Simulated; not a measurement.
# TaS2 (R3m): phonons and vibrational spectra

Wanted: phonon frequencies of TaS2 (R3m) and what follows from them.

Program: an electronic-structure code. Level of theory: DFT PBEsol, scalar-relativistic, plane waves, PAW. Results are calculated unless marked as measured.

## Step 1: Starting point

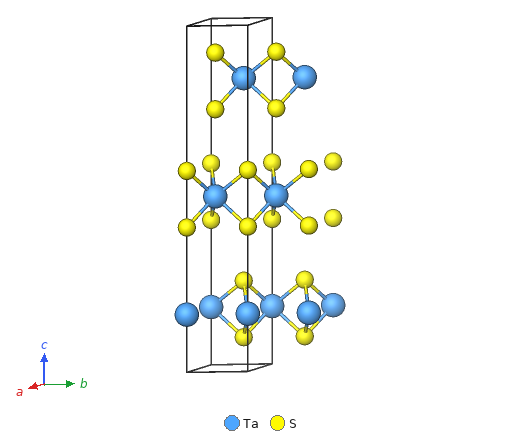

The starting structure, seen slightly off an axis (tantalum blue, sulfur yellow). 1×2×1 cells are drawn. This picture shows the conventional cell, with its axes. Bonds to atoms that aren't drawn are left out. Some periodic images of atoms are drawn too.

## Step 2: Bringing the structure to rest

Harmonic phonons are second derivatives at a point where the forces vanish, and they are wanted at zero stress, so atoms and cell are relaxed first.

File input.yaml:

```yaml
crystal:
  lattice:
    - [1.6688130158, 0.9634896439, 6.328413583]
    - [-1.6688130158, 0.9634896439, 6.328413583]
    - [0.0, -1.9269792878, 6.328413583]
  atoms:
    - { symbol: Ta, position: [0.83325101, 0.83325101, 0.83325101] }
    - { symbol: S, position: [0.41819492, 0.41819492, 0.41819492] }
    - { symbol: S, position: [0.58155407, 0.58155407, 0.58155407] }
kpoints:
  mp_grid: { grid: [18, 18, 18] }
hamiltonian:
  xc: pbesol
scf:
  occupations: { method: gaussian, width: 0.1 }
output:
  forces: true
  stress: true
  eigenvalues: true
relax:
  adjacent_minimum: "off"
  f_tol: 0.005
  max_steps: 80
  cell: { stress_tol: 0.05 }
```

Launch:

```bash
> dft run input.yaml --threads 8 --pin off --max-ram 14336MiB --backend cpu --events-out ev --progress --plain --runs-dir out
```

Numbers of over 12 decimals in the logs are rounded to 6 here.

What it wrote:

```text
basis.fft_grid_basis auto: the FFT boxes are laid along the combinations [[1, 0, -1], [0, 1, -1], [0, 0, 1]] of the cell's own vectors, 3.338, 3.338 and 6.615 Å long. The dense box has 24×24×45 points. Along the cell's own vectors, as sized, it would have 45×45×45, 3.52 times as many. Of the 6 symmetry operations that the crystal satisfies within crystal.symmetry.tolerance (time reversal apart; of a slab, those that  [...]
Engine: dft, aarch64-unknown-linux-gnu
Pseudopotentials: kind: paw
Pseudopotential: Ta, paw, valence charge 13, recommended cutoff 420 eV (normal), Ta.paw
Pseudopotential: S, paw, valence charge 6, recommended cutoff 420 eV (normal), S.paw
Functional definition: PBEsol
  exchange = pbesol_x
  correlation = pbesol_c
Crystal: 3 atoms, lattice volume = 61.052 Å³
Basis set: ecut = 420 eV, 1215 PW (Γ), FFT grids on a1−a3, a2−a3, a3, exchange–correlation on 48×48×90 points (8 copies of the dense FFT grid, shifted against one another)
Bands: 17, of which v1, the nominal top of the filled ones, is band 13 counted from 1 (12 counted from 0)
Symmetry: 6 space group operations
Space group: R3m (ITA 160), of the structure as read, at distance tolerance 3.9e-5 Å
k-points: 580 of 5832 (time reversal used)
Non-local potential: Ta, projectors of the file, l = 0: 3, l = 1: 2, l = 2: 2, l = 3: 1
Non-local potential: S, projectors of the file, l = 0: 2, l = 1: 2, l = 2: 2
PAW form: soft (Blöchl's): semilocal exchange-correlation on the pseudo side does not see the compensation charge
PAW frozen core: Ta, regenerated for the run's functional, and the local potential with it (the file was generated under x = pbe(κ = 0.804, μ = 0.219515), c = pbe(β = 0.066725))
PAW frozen core: S, regenerated for the run's functional, and the local potential with it (the file was generated under x = pbe(κ = 0.804, μ = 0.219515), c = pbe(β = 0.066725))
PAW one-centre angular grid: Ta, 590 points (default); XC on 64 Gauss nodes
PAW one-centre angular grid: S, 110 points (default); XC on 64 Gauss nodes
Initial density: superposition of atomic densities (neutral atoms: chi_scale 0, normalization atom), corrected by the library's trained network
Initial wavefunctions: pseudopotential atomic-orbital guess
Functional: x = pbesol(κ = 0.804, μ = 0.123457), c = pbesol(β = 0.046)
SCF iter   1: F=—  HF=-11579.629057 eV  |F-HF|=—  |Δ(HF+E_count)|=         —  Δρ=6.12e-3  dr2=4.09e-2  ethr=1.77e-3  ⟨swp⟩=5.5  Hψ=53843  notcnv=0
preconditioner: auto → LDOS  [metal: Δε(μ)=0.008 eV  Ē_g=8.646 eV  σ=0.100 eV  W_gap=0.04  n_scr=16 (ndim 8)  ℏωp=19.6 eV  f_vac=0.029  D(μ)=2.34/eV (n_scr^D=22)  β→1.0]
SCF iter   2: F=—  HF=-11579.625578 eV  |F-HF|=—  |Δ(HF+E_count)|=   3.48e-3  Δρ=2.01e-3  dr2=1.41e-3  ethr=1.64e-4  ⟨swp⟩=2.6  Hψ=19297  notcnv=0  defer=20
SCF iter   3: F=—  HF=-11579.625422 eV  |F-HF|=—  |Δ(HF+E_count)|=   1.56e-4  Δρ=6.40e-4  dr2=7.46e-4  ethr=5.64e-6  ⟨swp⟩=2.0  Hψ=14690  notcnv=0  defer=20
SCF iter   4: F=—  HF=-11579.625309 eV  |F-HF|=—  |Δ(HF+E_count)|=   1.13e-4  Δρ=2.49e-4  dr2=6.51e-5  ethr=2.98e-6  ⟨swp⟩=2.3  Hψ=12018  notcnv=0  defer=20
SCF iter   5: F=—  HF=-11579.625248 eV  |F-HF|=—  |Δ(HF+E_count)|=   6.14e-5  Δρ=6.14e-5  dr2=4.85e-6  ethr=2.60e-7  ⟨swp⟩=2.0  Hψ=14379  notcnv=0  defer=20
SCF iter   6: F=—  HF=-11579.625247 eV  |F-HF|=—  |Δ(HF+E_count)|=   6.67e-7  Δρ=1.41e-5  dr2=1.10e-7  ethr=1.94e-8  ⟨swp⟩=2.0  Hψ=13280  notcnv=0  defer=20
SCF iter   7: F=-11579.625247 eV  HF=-11579.625247 eV  |F-HF|=9.79e-10  |Δ(HF+E_count)|=   2.67e-8  Δρ=2.99e-6  dr2=3.26e-9  ethr=4.00e-10  ⟨swp⟩=6.4  Hψ=42372  notcnv=0
SCF 1 converged in 7 iterations: F = -11579.625247 eV  dr2 = 3.26e-9
  greatest PAW one-centre occupation: 1.000 electrons in one spin orbital (limit 2), on the Ta atom at site 0 (counted from 0), in its partial waves of l = 0
relax step   1: F+E_penalty+E_count = -11579.62524695 eV  Δ(F+E_penalty+E_count) = +0.000e0 eV  max|allowed force component| = 8.266e-2 eV/Å  Δτ_max = 0.0000 Å  P = -2.723 GPa  Ω = 61.052 Å³  (7 SCF iters, dr2 threshold 1.00e-7 eV, accepted)
Crystal: 3 atoms, lattice volume = 56.233 Å³
Basis set: ecut = 420 eV, 1107 PW (Γ), FFT grids on a1−a3, a2−a3, a3, exchange–correlation on 48×48×90 points (8 copies of the dense FFT grid, shifted against one another)
Initial density: handed on by an earlier stage of this run
Initial wavefunctions: those handed on with the density
iter 1 solved again at ethr=1.56e-3 eV; its pass at ethr=3.10e-3 eV (dr2=3.89e-1 eV) is discarded
SCF iter   1: F=—  HF=-11579.657282 eV  |F-HF|=—  |Δ(HF+E_count)|=         —  Δρ=1.14e-2  dr2=3.92e-1  ethr=1.56e-3  ⟨swp⟩=1.0  Hψ=60227  notcnv=0
preconditioner: auto → Kerker (q_TF=auto, 2.384 Å⁻¹)  [metal: Δε(μ)=0.003 eV  Ē_g=8.842 eV  σ=0.100 eV  W_gap=0.02  n_scr=16 (ndim 8)  ℏωp=20.4 eV  f_vac=0.008  D(μ)=2.28/eV (n_scr^D=22)]
SCF iter   2: F=—  HF=-11579.609200 eV  |F-HF|=—  |Δ(HF+E_count)|=   4.81e-2  Δρ=5.14e-3  dr2=8.63e-2  ethr=1.56e-3  ⟨swp⟩=1.2  Hψ=9965  notcnv=0
SCF iter   3: F=—  HF=-11579.592911 eV  |F-HF|=—  |Δ(HF+E_count)|=   1.63e-2  Δρ=2.16e-3  dr2=1.84e-2  ethr=3.45e-4  ⟨swp⟩=1.3  Hψ=10988  notcnv=0
SCF iter   4: F=—  HF=-11579.589232 eV  |F-HF|=—  |Δ(HF+E_count)|=   3.68e-3  Δρ=1.11e-3  dr2=1.39e-3  ethr=7.37e-5  ⟨swp⟩=2.1  Hψ=12633  notcnv=0
SCF iter   5: F=—  HF=-11579.589367 eV  |F-HF|=—  |Δ(HF+E_count)|=   1.35e-4  Δρ=2.85e-4  dr2=6.07e-5  ethr=5.56e-6  ⟨swp⟩=2.1  Hψ=14230  notcnv=0
SCF iter   6: F=—  HF=-11579.589433 eV  |F-HF|=—  |Δ(HF+E_count)|=   6.60e-5  Δρ=7.45e-5  dr2=5.77e-6  ethr=2.43e-7  ⟨swp⟩=2.0  Hψ=14434  notcnv=0
SCF iter   7: F=-11579.589438 eV  HF=-11579.589438 eV  |F-HF|=2.83e-7  |Δ(HF+E_count)|=   4.15e-6  Δρ=1.61e-5  dr2=2.35e-7  ethr=1.20e-9  ⟨swp⟩=5.0  Hψ=52465  notcnv=0
SCF 2 converged in 7 iterations: F = -11579.589438 eV  dr2 = 2.35e-7
relax step   2: F+E_penalty+E_count = -11579.58943785 eV  Δ(F+E_penalty+E_count) = +3.581e-2 eV  max|allowed force component| = 3.535e-1 eV/Å  Δτ_max = 0.0711 Å  P = +2.253 GPa  Ω = 56.233 Å³  energy of the carried Pulay correction = +6.905e-4 eV  (7 SCF iters, dr2 threshold 3.00e-7 eV, rejected (line search))
Crystal: 3 atoms, lattice volume = 58.719 Å³
Basis set: ecut = 420 eV, 1173 PW (Γ), FFT grids on a1−a3, a2−a3, a3, exchange–correlation on 48×48×90 points (8 copies of the dense FFT grid, shifted against one another)
iter 1 solved again at ethr=4.94e-4 eV; its pass at ethr=3.10e-3 eV (dr2=1.24e-1 eV) is discarded
SCF iter   1: F=—  HF=-11579.667136 eV  |F-HF|=—  |Δ(HF+E_count)|=         —  Δρ=6.32e-3  dr2=1.24e-1  ethr=4.94e-4  ⟨swp⟩=1.0  Hψ=62301  notcnv=0
preconditioner: auto → LDOS  [metal: Δε(μ)=0.002 eV  Ē_g=8.877 eV  σ=0.100 eV  W_gap=0.01  n_scr=16 (ndim 8)  ℏωp=20.0 eV  f_vac=0.020  D(μ)=2.27/eV (n_scr^D=22)  β→1.0]
SCF iter   2: F=—  HF=-11579.651527 eV  |F-HF|=—  |Δ(HF+E_count)|=   1.56e-2  Δρ=4.93e-3  dr2=2.53e-2  ethr=4.94e-4  ⟨swp⟩=2.2  Hψ=16313  notcnv=0
SCF iter   3: F=—  HF=-11579.645161 eV  |F-HF|=—  |Δ(HF+E_count)|=   6.37e-3  Δρ=1.32e-3  dr2=2.79e-3  ethr=1.01e-4  ⟨swp⟩=2.0  Hψ=13752  notcnv=0
SCF iter   4: F=—  HF=-11579.644686 eV  |F-HF|=—  |Δ(HF+E_count)|=   4.75e-4  Δρ=4.28e-4  dr2=3.12e-4  ethr=1.12e-5  ⟨swp⟩=2.0  Hψ=13198  notcnv=0
SCF iter   5: F=—  HF=-11579.644638 eV  |F-HF|=—  |Δ(HF+E_count)|=   4.81e-5  Δρ=8.66e-5  dr2=4.77e-6  ethr=1.25e-6  ⟨swp⟩=2.4  Hψ=13177  notcnv=0
SCF iter   6: F=—  HF=-11579.644630 eV  |F-HF|=—  |Δ(HF+E_count)|=   7.24e-6  Δρ=1.58e-5  dr2=8.08e-8  ethr=1.91e-8  ⟨swp⟩=2.4  Hψ=14567  notcnv=0
SCF iter   7: F=—  HF=-11579.644631 eV  |F-HF|=—  |Δ(HF+E_count)|=   2.60e-7  Δρ=2.59e-6  dr2=2.31e-9  ethr=3.23e-10  ⟨swp⟩=2.5  Hψ=16052  notcnv=0
SCF iter   8: F=—  HF=-11579.644631 eV  |F-HF|=—  |Δ(HF+E_count)|=  6.11e-10  Δρ=5.57e-7  dr2=1.66e-10  ethr=9.23e-12  ⟨swp⟩=2.5  Hψ=17020  notcnv=0
SCF iter   9: F=-11579.644631 eV  HF=-11579.644631 eV  |F-HF|=1.27e-11  |Δ(HF+E_count)|=  1.82e-11  Δρ=1.81e-7  dr2=2.40e-11  ethr=1.00e-12  ⟨swp⟩=7.2  Hψ=48774  notcnv=0
the search or the solves at the SCF's close seem to have found levels that the self-consistency loop had missed (the run counts 1). By its estimate they hold under 1e-12 electrons; where the run keeps them, the occupations were computed again with them
SCF 3 converged in 9 iterations: F = -11579.644631 eV  dr2 = 2.40e-11
relax step   3: F+E_penalty+E_count = -11579.64463067 eV  Δ(F+E_penalty+E_count) = -1.938e-2 eV  max|allowed force component| = 6.705e-2 eV/Å  Δτ_max = 0.0339 Å  P = -0.539 GPa  Ω = 58.719 Å³  energy of the carried Pulay correction = +3.274e-4 eV  (9 SCF iters, accepted)
[...]
relax step   4: F+E_penalty+E_count = -11579.64574986 eV  Δ(F+E_penalty+E_count) = -1.119e-3 eV  max|allowed force component| = 1.786e-2 eV/Å  Δτ_max = 0.0120 Å  P = -0.014 GPa  Ω = 58.066 Å³  energy of the carried Pulay correction = +4.212e-4 eV  (5 SCF iters, dr2 threshold 3.00e-7 eV, accepted)
[...]
relax step   5: F+E_penalty+E_count = -11579.64602518 eV  Δ(F+E_penalty+E_count) = -2.753e-4 eV  max|allowed force component| = 1.047e-2 eV/Å  Δτ_max = 0.0081 Å  P = +0.099 GPa  Ω = 57.741 Å³  energy of the carried Pulay correction = +4.683e-4 eV  (5 SCF iters, dr2 threshold 1.93e-7 eV, accepted)
[...]
relax step   6: F+E_penalty+E_count = -11579.64604042 eV  Δ(F+E_penalty+E_count) = -1.524e-5 eV  max|allowed force component| = 3.662e-3 eV/Å  Δτ_max = 0.0008 Å  P = -0.004 GPa  Ω = 57.761 Å³  energy of the carried Pulay correction = +4.654e-4 eV  (5 SCF iters, dr2 threshold 3.75e-8 eV, accepted)
Initial wavefunctions: pseudopotential atomic-orbital guess (no wavefunctions were taken with the density)
iter 1 solved again at ethr=3.10e-7 eV; its pass at ethr=3.10e-3 eV (dr2=7.76e-5 eV) is discarded
SCF iter   1: F=—  HF=-11579.645659 eV  |F-HF|=—  |Δ(HF+E_count)|=         —  Δρ=5.02e-5  dr2=1.61e-7  ethr=3.10e-7  ⟨swp⟩=3.0  Hψ=81313  notcnv=0
preconditioner: auto → LDOS  [metal: Δε(μ)=0.003 eV  Ē_g=8.843 eV  σ=0.100 eV  W_gap=0.01  n_scr=16 (ndim 8)  ℏωp=20.1 eV  f_vac=0.014  D(μ)=2.24/eV (n_scr^D=22)  β→1.0]
SCF iter   2: F=—  HF=-11579.645665 eV  |F-HF|=—  |Δ(HF+E_count)|=   6.27e-6  Δρ=3.89e-6  dr2=5.71e-9  ethr=6.45e-10  ⟨swp⟩=2.0  Hψ=17121  notcnv=0
SCF iter   3: F=—  HF=-11579.645665 eV  |F-HF|=—  |Δ(HF+E_count)|=   1.36e-9  Δρ=1.29e-6  dr2=1.50e-9  ethr=2.28e-11  ⟨swp⟩=2.0  Hψ=17146  notcnv=0
SCF iter   4: F=-11579.645665 eV  HF=-11579.645665 eV  |F-HF|=1.46e-11  |Δ(HF+E_count)|=  5.11e-10  Δρ=2.22e-7  dr2=2.53e-11  ethr=1.00e-12  ⟨swp⟩=6.0  Hψ=55621  notcnv=0
SCF 7 converged in 4 iterations: F = -11579.645665 eV  dr2 = 2.53e-11
relax step   7: F+E_penalty+E_count = -11579.64566518 eV  Δ(F+E_penalty+E_count) = +3.752e-4 eV  max|allowed force component| = 3.658e-3 eV/Å  Δτ_max = 0.0000 Å  P = -0.011 GPa  Ω = 57.761 Å³  stress off target by 1.90e-2 GPa  SCF on the basis re-selected at this cell (its energy is not comparable with the rows above)  (4 SCF iters)
basis re-selected at this cell: Δ(F+E_penalty+E_count) = +3.752e-4 eV, ΔP = -0.007 GPa vs the last step (what re-selecting the basis moved, of the pressure what is left beyond the Pulay correction that the steps carried, after the strain that the cell walked since its last selection, with what the two solves' SCF thresholds leave and, on support functions, any second-order correction that the steps lacked; it is no m [...]
SCF converged after 4 iterations
Free energy (F): -11579.645665 eV
Harris-Foulkes:  -11579.645665 eV  (|F-HF|=1.46e-11)
Internal energy: -11579.634447 eV  (E = F + TS)
E sigma→0 (E₀):  -11579.640056 eV
Entropy (-TS):   -0.011218 eV (-3.739 meV/atom)
Fermi energy:    9.530280 eV
--- Per-component energies (eV) ---
  E_band       = -191.333424
  E_kinetic    = 580.937366
  E_local      = -1471.282922  (includes V_loc(G=0)·N_el)
  E_nonlocal   = 74.371654
  E_hartree    = 564.852554
  E_xc         = -410.023959
  E_vxc        = -379.569515  (∫ρ·V_xc dr)
  E_paw        = -9441.035345  (= ΣΔE_a)
  E_vpaw       = -125.495098  (= ΣTr[D̂ρ^β])
  E_aug_tail   = 0.000147  (compensation charges beyond the density's cutoff)
  E_ewald      = -1477.791487
  E_core_change = 0.337545  (= ΣΔE_core)
  E_smearing   = -0.011218  (= −TS)
  E_closure    = -0.000000  (closes the sum)
  Σ components = -11579.645665   (vs F -11579.645665, Δ=0.00e0)
--- Forces (eV/Å), atoms counted from 1 ---
  atom   1  Ta     0.00000000     0.00000000    -0.00365845
  atom   2  S      0.00000000    -0.00000000     0.00281847
  atom   3  S     -0.00000000     0.00000000     0.00083996
  max |Σ_I F_I| component: 2.29e-8 eV/Å
--- Stress (GPa, compression-positive) ---
       -0.007429       0.000000      -0.000000
        0.000000      -0.007429       0.000000
       -0.000000       0.000000      -0.018993
  P = ⅓ Tr σ = -0.0113 GPa (-0.113 kbar)
--- Band table (eV; the first three rows and the last of 580) ---
  k-point 0: bands = [... 9 lower, 8.2755, 8.2755, 9.2157, 10.1254, 12.8390, 12.8390, 13.0867, 13.0867]
  k-point 1: bands = [... 9 lower, 8.1069, 8.1967, 9.2398, 10.1299, 12.8261, 12.9286, 12.9540, 13.0681]
  k-point 2: bands = [... 9 lower, 7.7146, 7.9877, 9.2163, 10.1026, 12.6181, 12.9156, 12.9662, 13.2236]
  k-point 579: bands = [... 9 lower, 7.1134, 8.3289, 8.3289, 11.1671, 12.8909, 12.8909, 12.9727, 12.9727]
--- Relaxed structure (6 steps of the walk, 5 accepted, 1 SCFs on fresh bases) ---
  F+E_penalty+E_count = -11579.64566518 eV   max|allowed force component| = 3.658e-3 eV/Å   (the final SCF, on the basis selected at the relaxed cell)
  cell:  # Å, volume = 57.7612 Å³
    - [1.646898, 0.950837, 6.147697]
    - [-1.646898, 0.950837, 6.147697]
    - [0, -1.901674, 6.147697]
  atoms:
    - { symbol: Ta, position: [0.833291, 0.833291, 0.833291] }
    - { symbol: S, position: [0.415309, 0.415309, 0.415309] }
    - { symbol: S, position: [0.584400, 0.584400, 0.584400] }
```

Run time: 60 s. Hardware: 8 threads of Arm Neoverse V1, shared host; peak memory 1 GiB.

This run has no spin polarisation although its electron count is odd.

Relaxation path:

| step | energy less that of the first step (eV) | largest force component (eV/Å) | pressure (GPa) | volume (Å³) |
| --- | --- | --- | --- | --- |
| 1 | 0.0000 | 0.0827 | -2.72 | 61.05 |
| 2 | 0.0358 | 0.3535 | 2.25 | 56.23 |
| 3 | -0.0194 | 0.0671 | -0.54 | 58.72 |
| 4 | -0.0205 | 0.0179 | -0.01 | 58.07 |
| 5 | -0.0208 | 0.0105 | 0.10 | 57.74 |
| 6 | -0.0208 | 0.0037 | 0.00 | 57.76 |
| 7* | -0.0204 | 0.0037 | -0.01 | 57.76 |

Relaxation steps marked * repeat the geometry before them on a plane-wave basis chosen anew for their cell, so energy and pressure can jump there. Relaxation step 2 was tried and not accepted.

The run keeps the 6 symmetry operations that it works with, so distortions that break them were not tested.

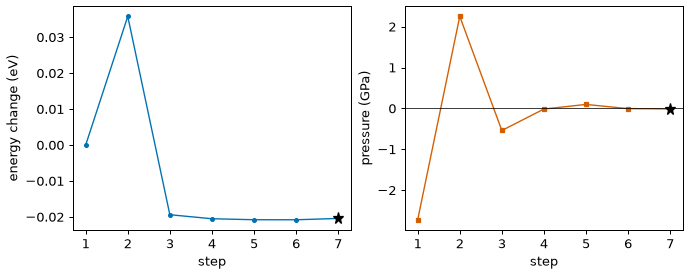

Energy and pressure along the relaxation. Stars mark steps on a basis chosen anew.

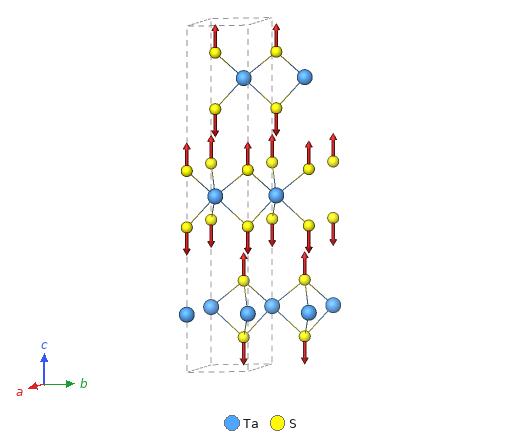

Displacements in the relaxation, exaggerated, measured against the changing cell; the longest in the cell stands for 0.05 Å. Bonds to atoms that aren't drawn are left out. 1×2×1 conventional cells are drawn. Some periodic images of atoms are drawn too.

| conventional cell, symmetrised | before | after | change |
| --- | --- | --- | --- |
| a (Å) | 3.338 | 3.294 | -1.3 % |
| b (Å) | 3.338 | 3.294 | -1.3 % |
| c (Å) | 18.985 | 18.443 | -2.9 % |
| volume (Å³/atom) | 20.35 | 19.25 | -5.4 % |

The atoms that moved most (Å, as changes of fractional coordinates times the final cell):

| atom | dx | dy | dz | length |
| --- | --- | --- | --- | --- |
| S2 | 0.000 | 0.000 | -0.053 | 0.053 |
| S3 | 0.000 | 0.000 | 0.052 | 0.052 |

The relaxed structure:

```cif
data_structure
_symmetry_space_group_name_H-M 'P 1'
_symmetry_Int_Tables_number 1
_cell_length_a 6.4351
_cell_length_b 6.4351
_cell_length_c 6.4351
_cell_angle_alpha 29.657
_cell_angle_beta 29.657
_cell_angle_gamma 29.657
_cell_volume 57.76
loop_
_atom_site_label
_atom_site_type_symbol
_atom_site_fract_x
_atom_site_fract_y
_atom_site_fract_z
_atom_site_occupancy
Ta1 Ta 0.83329 0.83329 0.83329 1
S2 S 0.41531 0.41531 0.41531 1
S3 S 0.58440 0.58440 0.58440 1
```

This step gave:

```
pressure          : -0.01128 GPa
volume per atom   : 19.25 Å³
gap on the k-mesh : 0 eV
```

In this step the volume went from 20.35 to 19.25 Å³/atom.

## Step 3: Relaxing to small forces for the phonons

Phonons need a cell at rest on their own settings, so the relaxation is repeated with tight tolerances on forces and stress, using the mesh and the filling of the phonon run that follows.

File input.yaml:

```yaml
crystal:
  lattice:
    - [1.6468979763, 0.9508369899, 6.1476971222]
    - [-1.6468979763, 0.9508369899, 6.1476971222]
    - [0.0, -1.9016739799, 6.1476971222]
  atoms:
    - { symbol: Ta, position: [0.8332911572, 0.8332911572, 0.8332911572] }
    - { symbol: S, position: [0.4153091471, 0.4153091471, 0.4153091471] }
    - { symbol: S, position: [0.5843996958, 0.5843996958, 0.5843996958] }
kpoints:
  mp_grid: { grid: [18, 18, 18] }
hamiltonian:
  xc: pbesol
scf:
  occupations: { method: methfessel_paxton, width: 0.2 }
output:
  forces: true
  stress: true
  eigenvalues: true
relax:
  adjacent_minimum: "off"
  f_tol: 0.001
  max_steps: 60
  cell: { stress_tol: 0.01 }
```

What it wrote:

```text
[...]
Crystal: 3 atoms, lattice volume = 57.761 Å³
Basis set: ecut = 420 eV, 1137 PW (Γ), FFT grids on a1−a3, a2−a3, a3, exchange–correlation on 48×48×90 points (8 copies of the dense FFT grid, shifted against one another)
Bands: 17, of which v1, the nominal top of the filled ones, is band 13 counted from 1 (12 counted from 0)
Symmetry: 6 space group operations
[...]
--- Relaxed structure (3 steps of the walk, 2 accepted, 1 SCFs on fresh bases) ---
[...]
cell:  # Å, volume = 57.7421 Å³
    - [1.646723, 0.950736, 6.146974]
    - [-1.646723, 0.950736, 6.146974]
    - [0, -1.901471, 6.146974]
  atoms:
    - { symbol: Ta, position: [0.833283, 0.833283, 0.833283] }
    - { symbol: S, position: [0.415294, 0.415294, 0.415294] }
    - { symbol: S, position: [0.584422, 0.584422, 0.584422] }
[key lines of the parts left out:]
SCF converged after 6 iterations
Free energy (F): -11579.640348 eV
Fermi energy:    9.533242 eV
P = ⅓ Tr σ = 0.0003 GPa (0.003 kbar)
```

The job ended after 33 s (8 threads; peak memory 0.97 GiB; 4.3 min of CPU time).

(Part 1 of 2 ends here.)

[Logs are printed without paths, hosts, clocks, repeated set-up lines and the standing remarks that a program may print on its own settings, such as how far it seeks lower states.]

[Hosts, paths, dates, database ids (printed as entryN), source tags and the programs' standing remarks are cut or masked in the printed files.]
